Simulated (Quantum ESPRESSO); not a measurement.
# Strain and the band edges of BN

Aim: how do the band edges of BN move and split under small strains? The cell was relaxed beforehand at this level; its volume lies 5.5 % under that of the starting entry.

Method: DFT LDA, scalar-relativistic, plane waves, PseudoDojo norm-conserving pseudopotentials, in Quantum ESPRESSO 7.5.

### 1. The starting structure

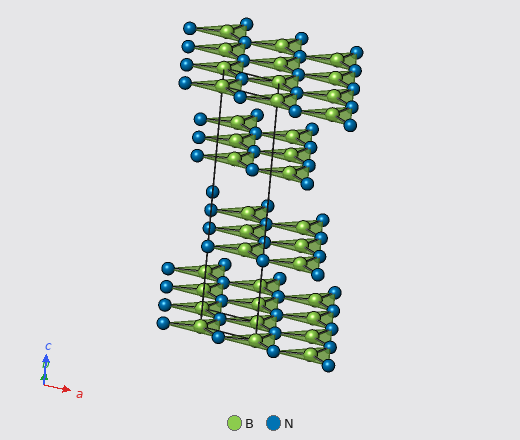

Start, viewed slightly off an axis; boron green, nitrogen blue. 2×3×1 cells are drawn. This picture shows the conventional cell, with its axes. Bonds to atoms that aren't drawn are left out. Some periodic images of atoms are drawn too.

Coordinates:

```cif
data_structure
_symmetry_space_group_name_H-M 'R3m:H'
_symmetry_Int_Tables_number 160
_cell_length_a 2.4887
_cell_length_b 2.4887
_cell_length_c 9.6644
_cell_angle_alpha 90.000
_cell_angle_beta 90.000
_cell_angle_gamma 120.000
_cell_volume 51.84
loop_
_atom_site_label
_atom_site_type_symbol
_atom_site_symmetry_multiplicity
_atom_site_Wyckoff_symbol
_atom_site_fract_x
_atom_site_fract_y
_atom_site_fract_z
_atom_site_occupancy
B1 B 3 a 0.66667 0.33333 0.33307 1
N1 N 3 a 0.00000 0.00000 0.33269 1
```

### 2. Ground state

The self-consistent density of the unstrained cell, on which its band runs build.

scf.in

```
&control
   calculation = 'scf'
   prefix = 'x'
   outdir = './tmp'
   pseudo_dir = './pseudo'
   tprnfor = .true.
   tstress = .true.
/
&system
   ibrav = 0
   nat = 2
   ntyp = 2
   ecutwfc = 84.0
   occupations = 'fixed'
   nbnd = 6
/
&electrons
   conv_thr = 1.0d-12
   mixing_beta = 0.7
   electron_maxstep = 100
/
ATOMIC_SPECIES
 B      10.8100  B.upf
 N      14.0070  N.upf
CELL_PARAMETERS angstrom
     1.244359068    0.718431043    3.221453059
    -1.244359068    0.718431043    3.221453059
     0.000000000   -1.436862085    3.221453059
ATOMIC_POSITIONS crystal
 B      0.000260994   0.000260994   0.000260994
 N      0.667306006   0.667306006   0.667306006
K_POINTS automatic
 9 9 9 0 0 0
```

Run with:

```console
$ OMP_NUM_THREADS=1 mpirun -n 4 pw.x -nk 4 -in scf.in > scf.out
```

Output:

```text
Program PWSCF v.7.5

     This program is part of the open-source Quantum ESPRESSO suite
     for quantum simulation of materials; please cite
         "P. Giannozzi et al., J. Phys.:Condens. Matter 21 395502 (2009);
         "P. Giannozzi et al., J. Phys.:Condens. Matter 29 465901 (2017);
         "P. Giannozzi et al., J. Chem. Phys. 152 154105 (2020);
     in publications or presentations arising from this work. More details at

     Message from routine setup:
[...]
Total force =     0.000024     Total SCF correction =     0.000000

     Computing stress (Cartesian axis) and pressure

          total   stress  (Ry/bohr**3)                   (kbar)     P=       -0.10
[...]
0.00000000  -0.00000062   0.00000000            0.00       -0.09        0.00
   0.00000000   0.00000000  -0.00000078            0.00        0.00       -0.11

     Writing all to output data dir ./tmp/x.save/ :
     XML data file, charge density, pseudopotentials, collected wavefunctions

   JOB DONE.
[key lines of the parts left out:]
!    total energy              =     -26.84296875 Ry
convergence has been achieved in  15 iterations
```

The job ended after 9.2 s (4 MPI ranks of Arm Neoverse V1, shared host; peak memory 0.08 GiB).

This step gave:

```
free energy                  : -365.2172 eV
energy per atom              : -182.6086 eV
volume per atom              : 8.640 Å³
pressure                     : -0.009667 GPa
gap on the ground-state mesh : 4.193 eV
```

At this level the gap is 4.19 eV on the k-mesh of the self-consistent run, which can miss the band edges.

### 3. Curvature at the band edges

Central differences along 13 directions give the curvature at each extremum. Two step lengths are used, which the caption names.

bands.in

```
&control
  verbosity = 'high'
   calculation = 'bands'
   prefix = 'x'
   outdir = './tmp'
   pseudo_dir = './pseudo'
/
&system
  nbnd = 12
   ibrav = 0
   nat = 2
   ntyp = 2
   ecutwfc = 84.0
   occupations = 'fixed'
/
&electrons
  diago_full_acc = .true.
  diago_thr_init = 1.0d-9
   conv_thr = 1.0d-12
   mixing_beta = 0.7
   electron_maxstep = 100
/
ATOMIC_SPECIES
 B      10.8100  B.upf
 N      14.0070  N.upf
CELL_PARAMETERS angstrom
     1.244359068    0.718431043    3.221453059
    -1.244359068    0.718431043    3.221453059
     0.000000000   -1.436862085    3.221453059
ATOMIC_POSITIONS crystal
 B      0.000260994   0.000260994   0.000260994
 N      0.667306006   0.667306006   0.667306006
K_POINTS crystal
 106
   0.000000000 -0.500000000 -0.500000000 1
   0.007921836 -0.507921836 -0.500000000 1
   0.004573674 -0.495426326 -0.509147348 1
   0.020508407 -0.479491593 -0.479491593 1
   0.008835660 -0.502367508 -0.506468152 1
   0.002367508 -0.508835660 -0.493531848 1
   0.020103218 -0.491099950 -0.485498366 1
  -0.008900050 -0.520103218 -0.514501634 1
      [... 98 more points cut here ...]
```

Run with:

```console
$ OMP_NUM_THREADS=1 mpirun -n 4 pw.x -nk 4 -in bands.in > bands.out
```

Output:

```text
[banner, memory and clock lines left out]
Program PWSCF v.7.5

     Atomic positions and unit cell read from directory:
     ./tmp/x.save/

     Message from routine setup:
     using ibrav=0 with symmetry is DISCOURAGED, use correct ibrav instead

     G-vector sticks info

     bravais-lattice index     =            0
     lattice parameter (alat)  =       6.6658  a.u.
     unit-cell volume          =     116.6086 (a.u.)^3
     number of atoms/cell      =            2
     number of atomic types    =            2
     number of electrons       =         8.00
[...]
25.8010  26.6537  31.7576  32.0977

          k = 0.7087 0.4316-0.3650 (  1511 PWs)   bands (ev):

    -9.4284  -3.9506   0.6538   3.5593   8.9249  14.9935  19.1900  22.8966
    25.7927  26.6726  31.6342  32.2211

          k = 0.7087 0.4092-0.3425 (  1516 PWs)   bands (ev):

    -9.4278  -3.9577   0.6643   3.5630   8.9243  14.9772  19.1835  22.8851
    25.8278  26.6702  31.7839  31.9384

     [... levels at further points cut ...]
          k =-0.4136 0.7252-0.0147 (  1516 PWs)   bands (ev):

    -9.0697  -3.2397  -1.7937   4.9114   9.7826  16.8241  17.7867  20.7238
    22.6479  26.2498  27.6940  32.2384

     XML data file, pseudopotentials, collected wavefunctions
```

Run time: 8 s. Hardware: 4 MPI ranks; peak memory 0.08 GiB.

Numbers from this step:

```yaml
gap: 3.980 eV
least_direct_gap_at_the_extrema: 4.71 eV
```

Principal masses from central differences at 0.008 and 0.03 1/Å; none where several bands meet, where no mass tensor could be fitted or where the gap at the point is too small for a parabola; 0.04 and 0.08 1/Å away from Γ, extrapolated to zero step, since the plane-wave count jumps with k. Band extrema:

| band | point | k1 | k2 | k3 | valleys in the zone | degeneracy | E - E_VBM (eV) | direct gap there (eV) | m1 (m_e) | m2 (m_e) | m3 (m_e) | DOS mass of one valley (m_e) | conductivity mass (m_e) | non-parabolicity (1/eV) |
| --- | --- | --- | --- | --- | --- | --- | --- | --- | --- | --- | --- | --- | --- | --- |
| conduction | F | 0 | -0.5 | 0.5 | 3 | 1 | 3.98 | 5.355 | 0.218 | 0.91 | 2.46 | 0.787 | 0.492 | - |
| valence | (0.01,0.32,-0.3) | 0.0082 | 0.3183 | -0.2958 | 12 | 1 | 0 | 4.71 | 0.585 | 0.618 | 16.8 | 1.83 | 0.886 | - |

The refined gap is 3.980 eV, 213 meV under the value on the ground-state mesh, which misses an extremum.

### 4. Ground state of the strained cell: uniform, +1 %

Uniform scaling of the cell gives the volume potentials and the stiffness against it.

The cell differs from the one that the last finished run ended in (a 3.527 → 3.563 Å, b 3.527 → 3.563 Å, c 3.527 → 3.563 Å).

relax.in

```
&control
   calculation = 'relax'
   prefix = 'x'
   outdir = './tmp'
   pseudo_dir = './pseudo'
   tprnfor = .true.
   tstress = .true.
   forc_conv_thr = 1.5d-04
   etot_conv_thr = 1.0d-06
   nstep = 40
/
&system
   ibrav = 0
   nat = 2
   ntyp = 2
   ecutwfc = 84.0
   occupations = 'fixed'
   nbnd = 6
/
&electrons
   conv_thr = 1.0d-10
   mixing_beta = 0.7
   electron_maxstep = 100
/
&ions
/
ATOMIC_SPECIES
 B      10.8100  B.upf
 N      14.0070  N.upf
CELL_PARAMETERS angstrom
     1.256802658    0.725615353    3.253667590
    -1.256802658    0.725615353    3.253667590
     0.000000000   -1.451230706    3.253667590
ATOMIC_POSITIONS crystal
 B      0.000260994   0.000260994   0.000260994
 N      0.667306006   0.667306006   0.667306006
K_POINTS automatic
 9 9 9 0 0 0
```

Run with:

```console
$ OMP_NUM_THREADS=1 mpirun -n 4 pw.x -nk 4 -in relax.in > relax.out
```

Output:

```text
[banner, memory and clock lines left out]
Program PWSCF v.7.5

     Message from routine setup:
     using ibrav=0 with symmetry is DISCOURAGED, use correct ibrav instead

     G-vector sticks info

     bravais-lattice index     =            0
     lattice parameter (alat)  =       6.7324  a.u.
     unit-cell volume          =     120.1419 (a.u.)^3
     number of atoms/cell      =            2
     number of atomic types    =            2
     number of electrons       =         8.00
[...]
Energy error            =      2.3E-08 Ry
     Gradient error          =      1.1E-04 Ry/Bohr

     bfgs converged in   1 scf cycles and   0 bfgs steps
     (criteria: energy <  1.0E-06 Ry, force <  1.5E-04 Ry/Bohr)

     End of BFGS Geometry Optimization

     Final energy             =     -26.8420752548 Ry
Begin final coordinates

ATOMIC_POSITIONS (crystal)
B                0.0002609940        0.0002609940        0.0002609940
N                0.6673060060        0.6673060060        0.6673060060
End final coordinates

     XML data file, charge density, pseudopotentials, collected wavefunctions
[key lines of the parts left out:]
!    total energy              =     -26.84207525 Ry
convergence has been achieved in  12 iterations
```

Run time: 7.4 s. Hardware: 4 MPI ranks; peak memory 0.13 GiB.

No atom moved by 0.005 Å in the relaxation.

### 5. Strained cell: uniform, +1 %

The levels at the band extrema in this cell.

bands.in

```
&control
  verbosity = 'high'
   calculation = 'bands'
   prefix = 'x'
   outdir = './tmp'
   pseudo_dir = './pseudo'
/
&system
  nbnd = 10
   ibrav = 0
   nat = 2
   ntyp = 2
   ecutwfc = 84.0
   occupations = 'fixed'
/
&electrons
  diago_full_acc = .true.
  diago_thr_init = 1.0d-9
   conv_thr = 1.0d-10
   mixing_beta = 0.7
   electron_maxstep = 100
/
ATOMIC_SPECIES
 B      10.8100  B.upf
 N      14.0070  N.upf
CELL_PARAMETERS angstrom
     1.256802658    0.725615353    3.253667590
    -1.256802658    0.725615353    3.253667590
     0.000000000   -1.451230706    3.253667590
ATOMIC_POSITIONS crystal
 B      0.000260994   0.000260994   0.000260994
 N      0.667306006   0.667306006   0.667306006
K_POINTS crystal
 9
   0.000000000  0.500000000  0.500000000 1
   0.500000000  0.000000000  0.500000000 1
   0.500000000  0.500000000  0.000000000 1
  -0.008181342 -0.318265848  0.295755596 1
  -0.008181342  0.295755596 -0.318265848 1
  -0.318265848 -0.008181342  0.295755596 1
   0.295755596 -0.008181342 -0.318265848 1
  -0.318265848  0.295755596 -0.008181342 1
   0.295755596 -0.318265848 -0.008181342 1
```

Run with:

```console
$ OMP_NUM_THREADS=1 mpirun -n 4 pw.x -nk 4 -in bands.in > bands.out
```

Output:

```text
[banner, memory and clock lines left out]
Program PWSCF v.7.5

     Atomic positions and unit cell read from directory:
     ./tmp/x.save/

     Message from routine setup:
     using ibrav=0 with symmetry is DISCOURAGED, use correct ibrav instead

     G-vector sticks info

     bravais-lattice index     =            0
     lattice parameter (alat)  =       6.7324  a.u.
     unit-cell volume          =     120.1419 (a.u.)^3
     number of atoms/cell      =            2
     number of atomic types    =            2
     number of electrons       =         8.00
[...]
-9.6289  -4.1277   0.4265   3.3213   8.5988  14.3779  18.6687  22.2715
    25.0611  25.8126

          k = 0.0000 0.8183 0.3650 (  1560 PWs)   bands (ev):

    -9.6289  -4.1277   0.4265   3.3213   8.5988  14.3779  18.6687  22.2715
    25.0611  25.8126

          k = 0.4395-0.7512-0.0112 (  1559 PWs)   bands (ev):

    -9.1834  -3.3898  -2.2133   4.6479   9.2832  16.5760  17.4165  20.3345
    22.1143  25.1245

     [... levels at further points cut ...]
          k = 0.8703-0.0050-0.0112 (  1559 PWs)   bands (ev):

    -9.1834  -3.3898  -2.2133   4.6479   9.2832  16.5760  17.4165  20.3345
    22.1143  25.1245

     XML data file, pseudopotentials, collected wavefunctions
```

Wall time 1.4 s (4 MPI ranks); peak memory 0.13 GiB.

From the highest filled level of the list; bands 1 to 4 are filled. Levels at the listed points:

```
     k1       k2       k3  band 2 (eV)  band 3 (eV)  band 4 (eV)  band 5 (eV)  band 6 (eV)  band 7 (eV)
      0      0.5      0.5       -8.776       -4.221       -1.327        3.951         9.73        14.02
    0.5        0      0.5       -8.776       -4.221       -1.327        3.951         9.73        14.02
    0.5      0.5        0       -8.776       -4.221       -1.327        3.951         9.73        14.02
-0.0082  -0.3183   0.2958       -8.038       -6.861            0        4.635        11.93        12.77
-0.0082   0.2958  -0.3183       -8.038       -6.861            0        4.635        11.93        12.77
-0.3183  -0.0082   0.2958       -8.038       -6.861            0        4.635        11.93        12.77
 0.2958  -0.0082  -0.3183       -8.038       -6.861            0        4.635        11.93        12.77
-0.3183   0.2958  -0.0082       -8.038       -6.861            0        4.635        11.93        12.77
 0.2958  -0.3183  -0.0082       -8.038       -6.861            0        4.635        11.93        12.77
```

### 6. Ground state of the strained cell: uniform, -1 %

The same strain reversed: the difference of the two runs gives the linear term.

The cell differs from the one that the last finished run ended in (a 3.563 → 3.492 Å, b 3.563 → 3.492 Å, c 3.563 → 3.492 Å).

Edit relax.in of step 4 so:

```diff
@@ -30,5 +30,5 @@
 CELL_PARAMETERS angstrom
-     1.256802658    0.725615353    3.253667590
-    -1.256802658    0.725615353    3.253667590
-     0.000000000   -1.451230706    3.253667590
+     1.231915477    0.711246733    3.189238528
+    -1.231915477    0.711246733    3.189238528
+     0.000000000   -1.422493464    3.189238529
 ATOMIC_POSITIONS crystal
```

Run with:

```console
$ OMP_NUM_THREADS=1 mpirun -n 4 pw.x -nk 4 -in relax.in > relax.out
```

Output:

```text
[banner, memory and clock lines left out]
Program PWSCF v.7.5

     Message from routine setup:
     using ibrav=0 with symmetry is DISCOURAGED, use correct ibrav instead

     G-vector sticks info

     bravais-lattice index     =            0
     lattice parameter (alat)  =       6.5991  a.u.
     unit-cell volume          =     113.1452 (a.u.)^3
     number of atoms/cell      =            2
     number of atomic types    =            2
     number of electrons       =         8.00
[...]
Gradient error          =      7.1E-05 Ry/Bohr

     bfgs converged in   2 scf cycles and   1 bfgs steps
     (criteria: energy <  1.0E-06 Ry, force <  1.5E-04 Ry/Bohr)

     End of BFGS Geometry Optimization

     Final energy             =     -26.8420249900 Ry

     File ./tmp/x.bfgs deleted, as requested
Begin final coordinates

ATOMIC_POSITIONS (crystal)
B                0.0002525873        0.0002525873        0.0002525873
N                0.6673144127        0.6673144127        0.6673144127
End final coordinates

     XML data file, charge density, pseudopotentials, collected wavefunctions
[key lines of the parts left out:]
!    total energy              =     -26.84202499 Ry
convergence has been achieved in   3 iterations
```

Elapsed: 9.6 s, on 4 MPI ranks; peak memory 0.13 GiB; 38 s of CPU time.

Hardly anything moved in the relaxation; the energy changed by under 0.2 meV an atom.

### 7. Strained cell: uniform, -1 %

Edit bands.in of step 5 so:

```diff
@@ -26,8 +26,8 @@
 CELL_PARAMETERS angstrom
-     1.256802658    0.725615353    3.253667590
-    -1.256802658    0.725615353    3.253667590
-     0.000000000   -1.451230706    3.253667590
+     1.231915477    0.711246733    3.189238528
+    -1.231915477    0.711246733    3.189238528
+     0.000000000   -1.422493464    3.189238529
 ATOMIC_POSITIONS crystal
- B      0.000260994   0.000260994   0.000260994
- N      0.667306006   0.667306006   0.667306006
+ B      0.000252587   0.000252587   0.000252587
+ N      0.667314413   0.667314413   0.667314413
 K_POINTS crystal
```

Run with:

```console
$ OMP_NUM_THREADS=1 mpirun -n 4 pw.x -nk 4 -in bands.in > bands.out
```

Output:

```text
[banner, memory and clock lines left out]
Program PWSCF v.7.5

     Atomic positions and unit cell read from directory:
     ./tmp/x.save/

     Message from routine setup:
     using ibrav=0 with symmetry is DISCOURAGED, use correct ibrav instead

     G-vector sticks info

     bravais-lattice index     =            0
     lattice parameter (alat)  =       6.5991  a.u.
     unit-cell volume          =     113.1452 (a.u.)^3
     number of atoms/cell      =            2
     number of atomic types    =            2
     number of electrons       =         8.00
[...]
-9.2178  -3.7783   0.9112   3.8098   9.2431  15.5953  19.7430  23.5480
    26.5906  27.5549

          k =-0.0000 0.8183 0.3650 (  1474 PWs)   bands (ev):

    -9.2178  -3.7783   0.9112   3.8098   9.2431  15.5953  19.7430  23.5480
    26.5906  27.5549

          k = 0.4395-0.7512-0.0112 (  1466 PWs)   bands (ev):

    -8.7362  -3.1173  -1.7271   5.2356  10.0208  17.4924  18.3139  21.6314
    23.7009  26.7332

     [... levels at further points cut ...]
          k = 0.8703-0.0050-0.0112 (  1466 PWs)   bands (ev):

    -8.7362  -3.1173  -1.7271   5.2356  10.0208  17.4924  18.3139  21.6314
    23.7009  26.7332

     XML data file, pseudopotentials, collected wavefunctions
```

It took 1.4 s on 4 MPI ranks; peak memory 0.13 GiB.

From the highest filled level of the list; bands 1 to 4 are filled. Levels at the listed points:

| k1 | k2 | k3 | band 2 (eV) | band 3 (eV) | band 4 (eV) | band 5 (eV) | band 6 (eV) | band 7 (eV) |
| --- | --- | --- | --- | --- | --- | --- | --- | --- |
| 0 | 0.5 | 0.5 | -9.014 | -4.324 | -1.426 | 4.008 | 10.36 | 14.51 |
| 0.5 | 0 | 0.5 | -9.014 | -4.324 | -1.426 | 4.008 | 10.36 | 14.51 |
| 0.5 | 0.5 | 0 | -9.014 | -4.324 | -1.426 | 4.008 | 10.36 | 14.51 |
| -0.0082 | -0.3183 | 0.2958 | -8.353 | -6.963 | 0 | 4.785 | 12.26 | 13.08 |
| -0.0082 | 0.2958 | -0.3183 | -8.353 | -6.963 | 0 | 4.785 | 12.26 | 13.08 |
| -0.3183 | -0.0082 | 0.2958 | -8.353 | -6.963 | 0 | 4.785 | 12.26 | 13.08 |
| 0.2958 | -0.0082 | -0.3183 | -8.353 | -6.963 | 0 | 4.785 | 12.26 | 13.08 |
| -0.3183 | 0.2958 | -0.0082 | -8.353 | -6.963 | 0 | 4.785 | 12.26 | 13.08 |
| 0.2958 | -0.3183 | -0.0082 | -8.353 | -6.963 | 0 | 4.785 | 12.26 | 13.08 |

### 8. Ground state of the strained cell: along x, +1 %

A stretch along x gives the potentials and stresses for that axis.

The cell differs from the one that the last finished run ended in (a 3.492 → 3.532 Å, b 3.492 → 3.532 Å, c 3.492 → 3.527 Å, γ 41.3 → 41.7°).

Edit relax.in of step 6 so:

```diff
@@ -30,5 +30,5 @@
 CELL_PARAMETERS angstrom
-     1.231915477    0.711246733    3.189238528
-    -1.231915477    0.711246733    3.189238528
-     0.000000000   -1.422493464    3.189238529
+     1.256802658    0.718431043    3.221453059
+    -1.256802658    0.718431043    3.221453059
+     0.000000000   -1.436862085    3.221453059
 ATOMIC_POSITIONS crystal
```

Run with:

```console
$ OMP_NUM_THREADS=1 mpirun -n 4 pw.x -nk 4 -in relax.in > relax.out
```

Output:

```text
[banner, memory and clock lines left out]
Program PWSCF v.7.5

     Message from routine setup:
     using ibrav=0 with symmetry is DISCOURAGED, use correct ibrav instead

     G-vector sticks info

     bravais-lattice index     =            0
     lattice parameter (alat)  =       6.6741  a.u.
     unit-cell volume          =     117.7747 (a.u.)^3
     number of atoms/cell      =            2
     number of atomic types    =            2
     number of electrons       =         8.00
[...]
Gradient error          =      1.3E-05 Ry/Bohr

     bfgs converged in   4 scf cycles and   3 bfgs steps
     (criteria: energy <  1.0E-06 Ry, force <  1.5E-04 Ry/Bohr)

     End of BFGS Geometry Optimization

     Final energy             =     -26.8426085120 Ry

     File ./tmp/x.bfgs deleted, as requested
Begin final coordinates

ATOMIC_POSITIONS (crystal)
B                0.0006056472        0.0006056472       -0.0004463499
N                0.6669613528        0.6669613528        0.6680133499
End final coordinates

     XML data file, charge density, pseudopotentials, collected wavefunctions
[key lines of the parts left out:]
!    total energy              =     -26.84260851 Ry
convergence has been achieved in   3 iterations
```

It took 36 s on 4 MPI ranks; peak memory 0.13 GiB.

Hardly anything moved in the relaxation; the energy changed by under 0.2 meV an atom.

(Continued in part 2 of 3.)

[Launcher and loader lines and one remark on files are left out of these logs.]

[Logs are printed without paths, hosts, clocks, repeated set-up lines and the standing remarks that a program may print on its own settings, such as how far it seeks lower states.]

[Hosts, paths, dates, database ids (printed as entryN), source tags and the programs' standing remarks are cut or masked in the printed files.]
